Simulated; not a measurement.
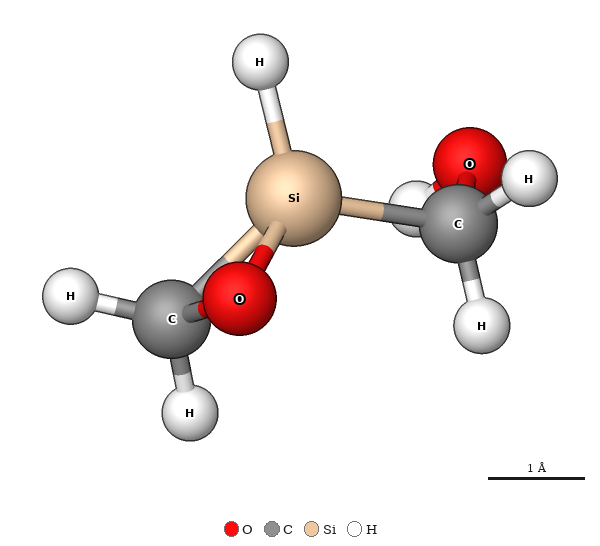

Fig. 1: The starting structure (ball-and-stick view, seen at a tilt). Bond lengths as drawn: C–H 1.09 to 1.10 Å, C–O 1.42 to 1.48 Å, C–Si 1.81 to 1.88 Å, H–O 0.96 Å, H–Si 1.48 Å and O–Si 1.66 Å.

**Run report: C$_{2}$H$_{6}$O$_{2}$Si, molecular dynamics (part 1 of 2)**

The run: molecular dynamics of C$_{2}$H$_{6}$O$_{2}$Si, SMILES OC[SiH]1CO1. Method and program: RKS r2SCAN/6-31G*.

The geometry comes from this level: PBE0-D4/def2-TZVP.

## Input
```yaml
crystal:
  periodic: [false, false, false]
  atoms:
    - {symbol: O, position_ang: [-2.090180, 0.841013, 0.254368]}
    - {symbol: C, position_ang: [-0.708488, 1.164254, 0.383387]}
    - {symbol: Si, position_ang: [0.311467, -0.400384, 0.584419]}
    - {symbol: C, position_ang: [1.192007, -1.149981, -0.804530]}
    - {symbol: O, position_ang: [1.927681, -0.356098, 0.199021]}
    - {symbol: H, position_ang: [-2.220173, 0.384928, -0.581045]}
    - {symbol: H, position_ang: [-0.339473, 1.764893, -0.457505]}
    - {symbol: H, position_ang: [-0.623388, 1.790292, 1.275666]}
    - {symbol: H, position_ang: [-0.077951, -1.201798, 1.766179]}
    - {symbol: H, position_ang: [1.210862, -0.695518, -1.793770]}
    - {symbol: H, position_ang: [1.483034, -2.198501, -0.805594]}
basis:
  gaussian: {orbitals: "6-31G*"}
hamiltonian: {xc: {name: r2SCAN}}
md: {timestep: 0.5 fs, n_steps: 30, ensemble: nvt_langevin, temperature: 1500, initial_velocities: maxwell_boltzmann, friction: 0.01, seed: 238}
```

Command:
```bash
dft run in.yaml --threads 4 --pin off --events-out ev --progress --plain --max-ram 10444MiB
```

## What the program printed
```
Functional definition: r2SCAN
  name "r2SCAN"
  cite "Furness, Kaplan, Ning, Perdew & Sun, J. Phys. Chem. Lett. 11, 8208 (2020) doi:10.1021/acs.jpclett.0c02405"
  cite "Furness, Kaplan, Ning, Perdew & Sun, J. Phys. Chem. Lett. 11, 9248 (2020) doi:10.1021/acs.jpclett.0c03077"
  parent r2scan
  parameter k0 = 0.174
  parameter k1 = 0.065
  parameter a1 = 4.9479
  exchange = r2scan_x(k0 = k0, k1 = k1, a1 = a1)
  correlation = r2scan_c
1074 factors; their error is unknown
mean field evaluation 1: about -14129.0343 eV, gradient 6.5e1 eV
mean field evaluation 2: about -14108.9954 eV, gradient 1.2e2 eV
mean field evaluation 4: about -14137.5065 eV, gradient 7.1e0 eV
mean field evaluation 8: about -14137.6054 eV, gradient 2.1e-1 eV
mean field evaluation 16: about -14137.5210 eV, gradient 2.1e-4 eV
mean field -14137.52100373 eV, -519.5443141312 hartree, gradient 8.1e-6 eV, S^2 0.000000; 0 other end points of the search recorded, 0 dependent functions left out
the calculation of the forces begins
reference -14137.52101230 eV, -519.5443144463 hartree; 24, 24 occupied and 67, 67 virtual orbitals, 1074 factors
md step     0: t =     0.00 fs  T =  1363.6 K  F+E_penalty+E_count = -14137.52100373 eV  E_kin = 1.938900 eV  (29 SCF iters)
these checks for a lower state are left out or cut short: starts, cluster_reference, orbital_swaps, neighbouring_geometries, increment
1074 factors; their error is unknown
mean field -14137.47683132 eV, -519.5426908251 hartree, gradient 8.9e-6 eV, S^2 0.000000; 0 other end points of the search recorded, 0 dependent functions left out
the calculation of the forces begins
reference -14137.47683989 eV, -519.5426911399 hartree; 24, 24 occupied and 67, 67 virtual orbitals, 1074 factors
md step     1: t =     0.50 fs  T =  1323.5 K  F+E_penalty+E_count = -14137.47683132 eV  E_kin = 1.881873 eV  (31 SCF iters)
[... from here on the SCF iterations and repeated set-up lines of each step are left out, up to the last step ...]
md step     2: t =     1.00 fs  T =  1295.5 K  F+E_penalty+E_count = -14137.39175475 eV  E_kin = 1.842084 eV  (31 SCF iters)
md step     3: t =     1.50 fs  T =  1258.8 K  F+E_penalty+E_count = -14137.28505440 eV  E_kin = 1.789904 eV  (30 SCF iters)
md step     4: t =     2.00 fs  T =  1157.8 K  F+E_penalty+E_count = -14137.16687578 eV  E_kin = 1.646196 eV  (31 SCF iters)
md step     5: t =     2.50 fs  T =  1066.7 K  F+E_penalty+E_count = -14137.04477283 eV  E_kin = 1.516722 eV  (30 SCF iters)
md step     6: t =     3.00 fs  T =  1060.9 K  F+E_penalty+E_count = -14136.91990975 eV  E_kin = 1.508415 eV  (30 SCF iters)
md step     7: t =     3.50 fs  T =   976.9 K  F+E_penalty+E_count = -14136.79156012 eV  E_kin = 1.388993 eV  (30 SCF iters)
md step     8: t =     4.00 fs  T =   917.4 K  F+E_penalty+E_count = -14136.66049115 eV  E_kin = 1.304458 eV  (30 SCF iters)
md step     9: t =     4.50 fs  T =   846.8 K  F+E_penalty+E_count = -14136.53323967 eV  E_kin = 1.204082 eV  (30 SCF iters)
md step    10: t =     5.00 fs  T =   749.4 K  F+E_penalty+E_count = -14136.42532998 eV  E_kin = 1.065588 eV  (30 SCF iters)
md step    11: t =     5.50 fs  T =   797.6 K  F+E_penalty+E_count = -14136.34154040 eV  E_kin = 1.134128 eV  (30 SCF iters)
md step    12: t =     6.00 fs  T =   746.4 K  F+E_penalty+E_count = -14136.27794625 eV  E_kin = 1.061288 eV  (30 SCF iters)
md step    13: t =     6.50 fs  T =   801.4 K  F+E_penalty+E_count = -14136.23756201 eV  E_kin = 1.139414 eV  (30 SCF iters)
md step    14: t =     7.00 fs  T =   799.6 K  F+E_penalty+E_count = -14136.21965289 eV  E_kin = 1.136926 eV  (30 SCF iters)
md step    15: t =     7.50 fs  T =   792.1 K  F+E_penalty+E_count = -14136.22070775 eV  E_kin = 1.126186 eV  (30 SCF iters)
md step    16: t =     8.00 fs  T =   792.8 K  F+E_penalty+E_count = -14136.24714497 eV  E_kin = 1.127277 eV  (30 SCF iters)
md step    17: t =     8.50 fs  T =   891.5 K  F+E_penalty+E_count = -14136.29270891 eV  E_kin = 1.267645 eV  (30 SCF iters)
md step    18: t =     9.00 fs  T =   952.9 K  F+E_penalty+E_count = -14136.34119484 eV  E_kin = 1.354856 eV  (30 SCF iters)
md step    19: t =     9.50 fs  T =   957.8 K  F+E_penalty+E_count = -14136.39571440 eV  E_kin = 1.361812 eV  (28 SCF iters)
md step    20: t =    10.00 fs  T =  1064.3 K  F+E_penalty+E_count = -14136.47429225 eV  E_kin = 1.513254 eV  (30 SCF iters)
md step    21: t =    10.50 fs  T =  1168.2 K  F+E_penalty+E_count = -14136.57462640 eV  E_kin = 1.661063 eV  (30 SCF iters)
md step    22: t =    11.00 fs  T =  1307.4 K  F+E_penalty+E_count = -14136.68805017 eV  E_kin = 1.858933 eV  (30 SCF iters)
md step    23: t =    11.50 fs  T =  1375.9 K  F+E_penalty+E_count = -14136.79296991 eV  E_kin = 1.956339 eV  (30 SCF iters)
md step    24: t =    12.00 fs  T =  1430.3 K  F+E_penalty+E_count = -14136.87129525 eV  E_kin = 2.033657 eV  (31 SCF iters)
md step    25: t =    12.50 fs  T =  1412.7 K  F+E_penalty+E_count = -14136.91625261 eV  E_kin = 2.008690 eV  (31 SCF iters)
md step    26: t =    13.00 fs  T =  1429.5 K  F+E_penalty+E_count = -14136.92094264 eV  E_kin = 2.032526 eV  (32 SCF iters)
md step    27: t =    13.50 fs  T =  1365.2 K  F+E_penalty+E_count = -14136.88803411 eV  E_kin = 1.941064 eV  (32 SCF iters)
md step    28: t =    14.00 fs  T =  1333.6 K  F+E_penalty+E_count = -14136.83105181 eV  E_kin = 1.896251 eV  (32 SCF iters)
md step    29: t =    14.50 fs  T =  1255.0 K  F+E_penalty+E_count = -14136.76715318 eV  E_kin = 1.784396 eV  (32 SCF iters)
these checks for a lower state are left out or cut short: starts, cluster_reference, orbital_swaps, neighbouring_geometries, increment
1074 factors; their error is unknown
mean field -14136.70335395 eV, -519.5142660561 hartree, gradient 1.1e-5 eV, S^2 0.000000; 0 other end points of the search recorded, 0 dependent functions left out
the calculation of the forces begins
reference -14136.70336257 eV, -519.5142663726 hartree; 24, 24 occupied and 67, 67 virtual orbitals, 1074 factors
1074 factors; their error is unknown
mean field evaluation 256: about -14136.7507 eV, gradient 4.1e0 eV
mean field -14136.70335395 eV, -519.5142660561 hartree, gradient 1.3e-5 eV, S^2 0.000000; 1 other end points of the search recorded, 0 dependent functions left out
the calculation of the forces begins
reference -14136.70336257 eV, -519.5142663726 hartree; 24, 24 occupied and 67, 67 virtual orbitals, 1074 factors
md step    30: t =    15.00 fs  T =  1185.9 K  F+E_penalty+E_count = -14136.70335395 eV  E_kin = 1.686132 eV  (29 SCF iters)
```

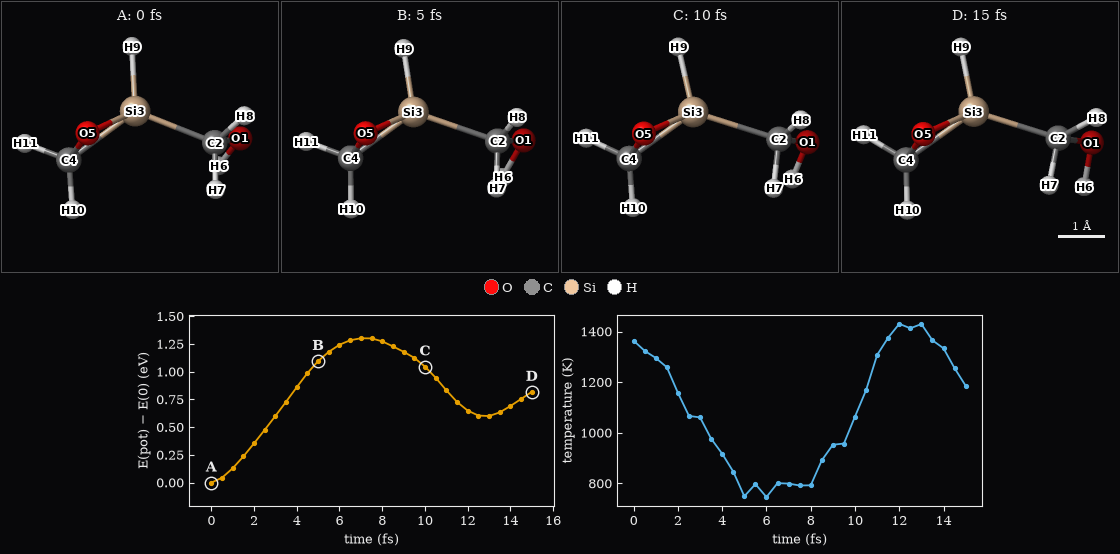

Fig. 2: Frames of the molecular dynamics (ball-and-stick, seen at a tilt) above the curves, on which the letters mark them. The trajectory kept here has 31 frames over 15 fs. The temperature starts at 1364 K, ranges from 746 to 1430 K and averages 1170 K over the second half. The potential energy ends 0.818 eV above its first value. After an unweighted best fit of the last frame on the first, the root-mean-square displacement is 0.28 Å, and H6 has moved furthest (0.62 Å).

```
Total energy: -14136.70336257 eV, -519.5142663726 hartree
Atom 0 at    -2.359646     0.865738     0.283061 Å, force     1.448700    -0.342542    -2.316878 eV/Å
Atom 1 at    -0.887667     1.068465     0.543999 Å, force    -1.044971     1.359855    -0.310301 eV/Å
Atom 2 at     0.369812    -0.412948     0.608196 Å, force     0.397815    -0.102384     0.579080 eV/Å
Atom 3 at     1.277136    -1.130404    -0.809771 Å, force     0.932061     0.063987     0.935002 eV/Å
Atom 4 at     2.056835    -0.276856     0.207613 Å, force    -1.889557     0.127389    -0.231439 eV/Å
Atom 5 at    -2.464035     0.925627    -0.745309 Å, force     0.283696    -0.305683     2.567949 eV/Å
Atom 6 at    -0.442772     1.536099    -0.359459 Å, force    -0.243616     0.555585     0.300333 eV/Å
Atom 7 at    -0.949142     1.871162     1.372235 Å, force     0.863757    -1.472622    -0.972287 eV/Å
Atom 8 at     0.244675    -1.353324     1.738266 Å, force    -0.256692    -0.062102     0.177886 eV/Å
Atom 9 at     1.350343    -0.646612    -1.797860 Å, force    -0.063810    -0.665926     0.200653 eV/Å
Atom 10 at     1.625714    -2.185884    -0.639174 Å, force    -0.427383     0.844443    -0.929998 eV/Å
Dipole moment:    -0.227224     0.094397    -0.375945 e Å
```

## Trajectory as extended XYZ (Å, eV, eV/Å), 19 of the 31 frames kept, from step=0 to step=30
```
11
Properties=species:S:1:pos:R:3:forces:R:3 step=0 time_fs=0.0 energy=-14137.52100 temperature=1363.6
O    -2.0902    0.8410    0.2544   -0.3963   0.1341   0.4940
C    -0.7085    1.1643    0.3834    0.2438  -0.0015  -0.0822
Si    0.3115   -0.4004    0.5844   -0.6778   0.0167   0.4298
C     1.1920   -1.1500   -0.8045   -0.0784  -0.1841  -0.2698
O     1.9277   -0.3561    0.1990    0.7971   0.1309  -0.0062
H    -2.2202    0.3849   -0.5810    0.0476  -0.1844  -0.4119
H    -0.3395    1.7649   -0.4575    0.0658   0.1413  -0.1411
H    -0.6234    1.7903    1.2757   -0.0612   0.0936   0.0884
H    -0.0780   -1.2018    1.7662   -0.0288  -0.0652   0.0550
H     1.2109   -0.6955   -1.7938    0.0216   0.0733  -0.1535
H     1.4830   -2.1985   -0.8056    0.0666  -0.1547  -0.0026
11
Properties=species:S:1:pos:R:3:forces:R:3 step=2 time_fs=1.0 energy=-14137.39176 temperature=1295.5
O    -2.1058    0.8407    0.2528   -0.1199   0.8404   2.1192
C    -0.7299    1.1606    0.3885    0.8757   0.1874   0.5055
Si    0.3227   -0.4018    0.5809   -1.4041   0.3013   0.7158
C     1.1978   -1.1406   -0.7856   -0.2151  -0.0715  -1.5775
O     1.9278   -0.3611    0.1917    1.3871   0.6442   0.2801
H    -2.1999    0.4445   -0.5861   -0.2751  -0.8712  -1.8328
H    -0.3794    1.7530   -0.4588    0.2159   0.2359  -0.2571
H    -0.5537    1.7977    1.2917   -0.6028  -0.3154  -0.4899
H    -0.0413   -1.2253    1.7463   -0.0910  -0.0857   0.2038
H     1.2073   -0.7197   -1.8063    0.0207   0.0615   0.3061
H     1.4939   -2.1671   -0.7875    0.2085  -0.9269   0.0270
11
Properties=species:S:1:pos:R:3:forces:R:3 step=3 time_fs=1.5 energy=-14137.28505 temperature=1258.8
O    -2.1138    0.8407    0.2521   -0.1104   0.8989   2.4239
C    -0.7411    1.1586    0.3912    1.2747   0.2958   0.7501
Si    0.3286   -0.4028    0.5795   -1.8137   0.4600   0.8843
C     1.2011   -1.1354   -0.7763   -0.2837  -0.1561  -2.2509
O     1.9277   -0.3633    0.1883    1.7212   0.9364   0.4412
H    -2.1935    0.4677   -0.5952   -0.3356  -0.9224  -2.0396
H    -0.3968    1.7458   -0.4605    0.2673   0.2647  -0.2768
H    -0.5198    1.8021    1.2993   -0.8950  -0.5123  -0.7734
H    -0.0258   -1.2355    1.7368   -0.1125  -0.1033   0.2763
H     1.2045   -0.7325   -1.8133    0.0329   0.0651   0.5388
H     1.5007   -2.1537   -0.7761    0.2549  -1.2269   0.0262
11
Properties=species:S:1:pos:R:3:forces:R:3 step=5 time_fs=2.5 energy=-14137.04477 temperature=1066.7
O    -2.1298    0.8413    0.2511   -0.2240   0.6105   2.0642
C    -0.7628    1.1563    0.3981    1.9953   0.2540   1.0944
Si    0.3394   -0.4045    0.5769   -2.6250   0.7378   1.2859
C     1.2071   -1.1248   -0.7596   -0.3479  -0.8410  -3.5133
O     1.9272   -0.3685    0.1813    2.4183   1.5910   0.7852
H    -2.1813    0.5045   -0.6234   -0.3678  -0.6387  -1.5083
H    -0.4308    1.7281   -0.4590    0.4250   0.4193  -0.4669
H    -0.4590    1.8082    1.3041   -1.4189  -0.7179  -1.0438
H     0.0059   -1.2555    1.7202   -0.1503  -0.1277   0.3982
H     1.1927   -0.7582   -1.8249    0.0893   0.1336   0.8939
H     1.5224   -2.1354   -0.7568    0.2060  -1.4209   0.0106
11
Properties=species:S:1:pos:R:3:forces:R:3 step=7 time_fs=3.5 energy=-14136.79156 temperature=976.9
O    -2.1473    0.8425    0.2516   -0.3283   0.0543   0.6875
C    -0.7836    1.1551    0.4079    2.5260  -0.0622   1.2146
Si    0.3485   -0.4072    0.5752   -3.3434   0.9760   1.7245
C     1.2140   -1.1144   -0.7453   -0.4043  -1.8069  -4.5278
O     1.9276   -0.3735    0.1768    3.0708   2.2390   1.1210
H    -2.1688    0.5306   -0.6643   -0.3967  -0.0920  -0.0059
H    -0.4593    1.7078   -0.4506    0.6002   0.6309  -0.7896
H    -0.4132    1.8074    1.2947   -1.7973  -0.6902  -0.9384
H     0.0443   -1.2734    1.7094   -0.1942  -0.1517   0.4998
H     1.1734   -0.7746   -1.8270    0.1914   0.2159   1.0559
H     1.5432   -2.1257   -0.7401    0.0759  -1.3132  -0.0416
```

Timing: the run behind this (11 atoms in its input) took 55 s on 4 threads of Arm Neoverse V1. The host was shared with other jobs. The program was a development build.
